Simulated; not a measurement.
**Ionisation of Zn⁺: one atom, several choices of relativity**

Aim: the ionisation energy of Zn⁺ ([Ar] 3d10 4s1) to Zn²⁺ ([Ar] 3d10) for each choice of relativity, and which comes nearest the tabulated value.

Method: Kohn-Sham, LDA (Slater exchange, Perdew-Wang correlation), spin-unpolarised, spherical densities. Code: a radial shooting solver on a logarithmic mesh, Libxc functionals.

2 further runs of the same task are left out: 2 set aside as unsound or not needed.

## Step 1: The atom as given

```
element       : zinc (Z = 30)
charge        : +1
electrons     : 29
configuration : [Ar] 3d10 4s1
ion           : Zn²⁺, [Ar] 3d10
choices       : non-relativistic; scalar-relativistic; Dirac, 2j+1 shares; scalar-relativistic, finite nucleus; Dirac, 2j+1 shares, finite nucleus; Dirac, c × 1.25; Dirac, c × 1.5; Dirac, c × 3
```

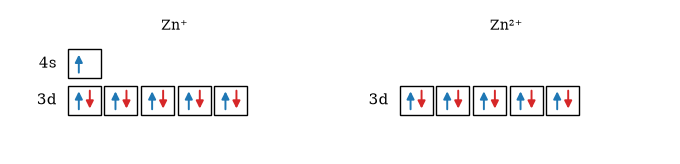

Outer shells as boxes.

## Step 2: non-relativistic: Zn⁺

Input:

```text
Z 30
configuration [Ar] 3d10 4s1 4p0 5s0
relativity non-relativistic
functional lda,pw
spin unpolarised
nucleus point
```

## Step 3: non-relativistic: Zn²⁺

Input:

```text
Z 30
configuration [Ar] 3d10
relativity non-relativistic
functional lda,pw
spin unpolarised
nucleus point
```

## Step 4: scalar-relativistic: Zn⁺

Input:

```text
Z 30
configuration [Ar] 3d10 4s1 4p0 5s0
relativity scalar-relativistic
functional lda,pw
spin unpolarised
nucleus point
c 137.035999084
```

## Step 5: scalar-relativistic: Zn²⁺

Input:

```text
Z 30
configuration [Ar] 3d10
relativity scalar-relativistic
functional lda,pw
spin unpolarised
nucleus point
c 137.035999084
```

## Step 6: Dirac, 2j+1 shares: Zn⁺

Input:

```text
Z 30
configuration [Ar] 3d10 4s1 4p0 5s0
relativity Dirac
functional lda,pw
spin unpolarised
j_filling average
nucleus point
c 137.035999084
```

## Step 7: Dirac, 2j+1 shares: Zn²⁺

Input: that of step 6 with these lines changed.

```diff
@@ -1,3 +1,3 @@
 Z 30
-configuration [Ar] 3d10 4s1 4p0 5s0
+configuration [Ar] 3d10
 relativity Dirac
```

## Step 8: scalar-relativistic, finite nucleus: Zn⁺

Input:

```text
Z 30
configuration [Ar] 3d10 4s1 4p0 5s0
relativity scalar-relativistic
functional lda,pw
spin unpolarised
nucleus finite rms 3.9283 fm
c 137.035999084
```

## Step 9: scalar-relativistic, finite nucleus: Zn²⁺

Input:

```text
Z 30
configuration [Ar] 3d10
relativity scalar-relativistic
functional lda,pw
spin unpolarised
nucleus finite rms 3.9283 fm
c 137.035999084
```

## Step 10: Dirac, 2j+1 shares, finite nucleus: Zn⁺

Input:

```text
Z 30
configuration [Ar] 3d10 4s1 4p0 5s0
relativity Dirac
functional lda,pw
spin unpolarised
j_filling average
nucleus finite rms 3.9283 fm
c 137.035999084
```

## Step 11: Dirac, 2j+1 shares, finite nucleus: Zn²⁺

Input: that of step 10 with these lines changed.

```diff
@@ -1,3 +1,3 @@
 Z 30
-configuration [Ar] 3d10 4s1 4p0 5s0
+configuration [Ar] 3d10
 relativity Dirac
```

## Step 12: Dirac, c × 1.25: Zn⁺

Input:

```text
Z 30
configuration [Ar] 3d10 4s1 4p0 5s0
relativity Dirac
functional lda,pw
spin unpolarised
j_filling average
nucleus point
c 171.295
```

## Step 13: Dirac, c × 1.25: Zn²⁺

Input:

```text
Z 30
configuration [Ar] 3d10
relativity Dirac
functional lda,pw
spin unpolarised
j_filling average
nucleus point
c 171.295
```

## Step 14: Dirac, c × 1.5: Zn⁺

Input:

```text
Z 30
configuration [Ar] 3d10 4s1 4p0 5s0
relativity Dirac
functional lda,pw
spin unpolarised
j_filling average
nucleus point
c 205.554
```

## Step 15: Dirac, c × 1.5: Zn²⁺

Input:

```text
Z 30
configuration [Ar] 3d10
relativity Dirac
functional lda,pw
spin unpolarised
j_filling average
nucleus point
c 205.554
```

## Step 16: Dirac, c × 3: Zn⁺

Input:

```text
Z 30
configuration [Ar] 3d10 4s1 4p0 5s0
relativity Dirac
functional lda,pw
spin unpolarised
j_filling average
nucleus point
c 411.108
```

## Step 17: Dirac, c × 3: Zn²⁺

Input:

```text
Z 30
configuration [Ar] 3d10
relativity Dirac
functional lda,pw
spin unpolarised
j_filling average
nucleus point
c 411.108
```

Before running it: what results should come out? Wanted: for each run, relativity; E(Zn⁺); Δ-SCF; −ε(HOMO); <r> HOMO; error.

As calculated:

```tsv
relativity	E(Zn⁺) (hartree)	Δ-SCF (eV)	−ε(HOMO) (eV)	<r> HOMO (bohr)	error (eV)
non-relativistic	-1776.19551	18.392	14.045	2.417	+0.43
scalar-relativistic	-1792.94597	18.763	14.342	2.378	+0.80
Dirac, 2j+1 shares	-1793.01117	18.763	14.340	2.378	+0.80
scalar-relativistic, finite nucleus	-1792.93721	18.763	14.341	2.378	+0.80
Dirac, 2j+1 shares, finite nucleus	-1793.00241	18.763	14.340	2.378	+0.80
Dirac, c × 1.25	-1786.86564	18.627	14.232	2.392	+0.66
Dirac, c × 1.5	-1783.57124	18.554	14.174	2.400	+0.59
Dirac, c × 3	-1778.02515	18.432	14.077	2.412	+0.47
```

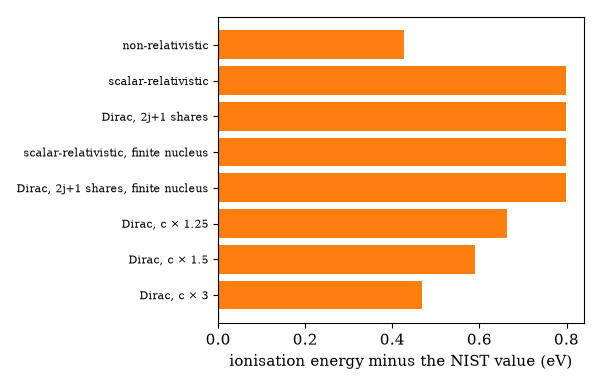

Each choice against the tabulated value.

The NIST Atomic Spectra Database lists 17.964 eV (measured). Nearest is non-relativistic (+0.43 eV off), farthest Dirac, 2j+1 shares (+0.80 eV). A non-relativistic run comes nearest only by cancelling errors. Runs with a scaled speed of light are not ranked. The ionisation energies span 0.37 eV, the total energies of Zn⁺ 458 eV (scaled speeds of light included): most of the change in the total cancels in the difference. From the non-relativistic level to Dirac, 2j+1 shares, finite nucleus the 1s level goes from -9396.8 to -9514.3 eV and the ionisation energy moves by +0.37 eV. Levels marked c × scale the speed of light and are no model of nature. Spin polarisation and multiplet splitting of open shells are left out at every level.

**Sources of the measured values.**

NIST Atomic Spectra Database reports: ionisation energy of Zn⁺ 17.9644 eV.

Timing: 16 timed runs behind this took 0.07 to 0.13 s of wall time each (median 0.1 s), on one thread (processor not recorded).
